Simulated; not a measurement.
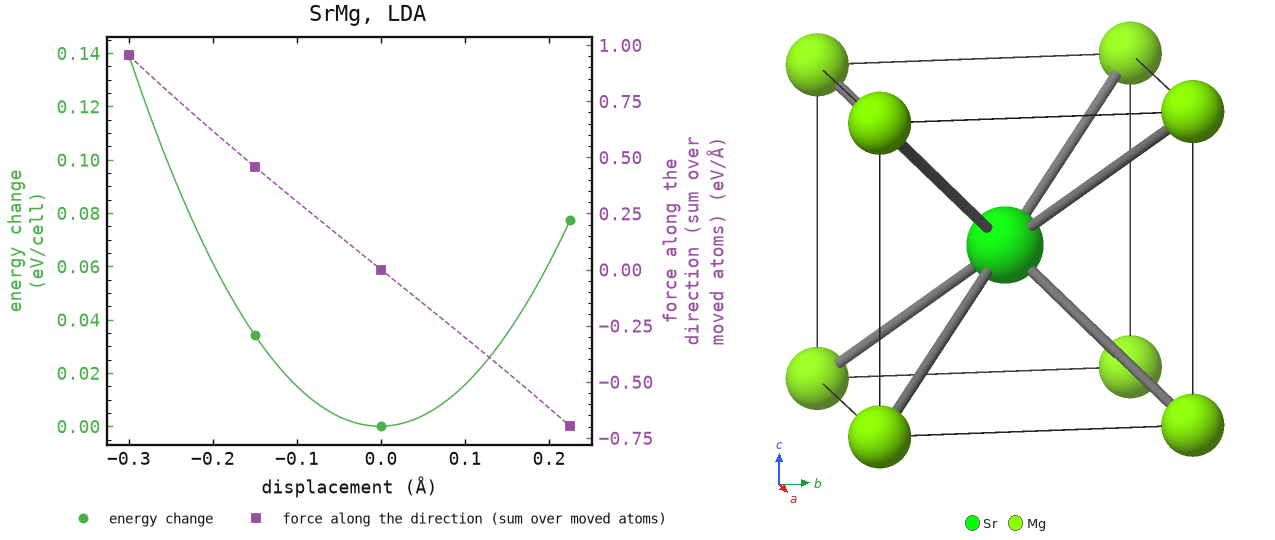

The figure shows the energy change and force along the direction (sum over moved atoms) against displacement for SrMg, space group Pm-3m (No. 221). The cell is drawn beside the plot.

Starting cell:
```xyz
2
Lattice="3.9000 0.0000 0.0000 0.0000 3.9000 0.0000 0.0000 0.0000 3.9000" Properties=species:S:1:pos:R:3 pbc="T T T"
Sr    1.9500    1.9500    1.9500
Mg    0.0000    0.0000    0.0000
```

Method: all atoms of one element of a crystal moved along a line, all else fixed, by plane-wave density functional theory with PAW datasets, free energies less that of the undisturbed cell; scalar-relativistic. Level: LDA, no spin polarisation.

```json
{"setting": "wave cutoff", "value": "420 eV"}
{"setting": "k mesh", "value": "12×12×12"}
{"setting": "occupations", "value": "Gaussian"}
{"setting": "smearing width", "value": "0.15 eV"}
{"setting": "k shift", "value": "(0, 0, 0) (mesh steps)"}
{"setting": "start", "value": "as given"}
{"setting": "moved element", "value": "Mg"}
{"setting": "direction", "value": "(-0.5774, -0.5774, -0.5774) (Cartesian unit vector)"}
```

Q: Is the given structure stable along this path?

A: Yes: the energy rises on both sides of the starting structure, which is therefore a minimum along this path.

Q: What does the force along the direction (sum over moved atoms) do across the range?

A: It falls from 0.95 eV/Å at displacement −0.300 Å to −0.70 eV/Å at 0.225 Å, and changes sign near 0.00 Å.

Keep in mind: reference crystal is not relaxed.

Time and hardware: 4 of the runs behind this (LDA single point; inputs of 2 atoms) took 1.7 to 7.2 s of wall time each, on one thread (processor not recorded). The program was a development build.
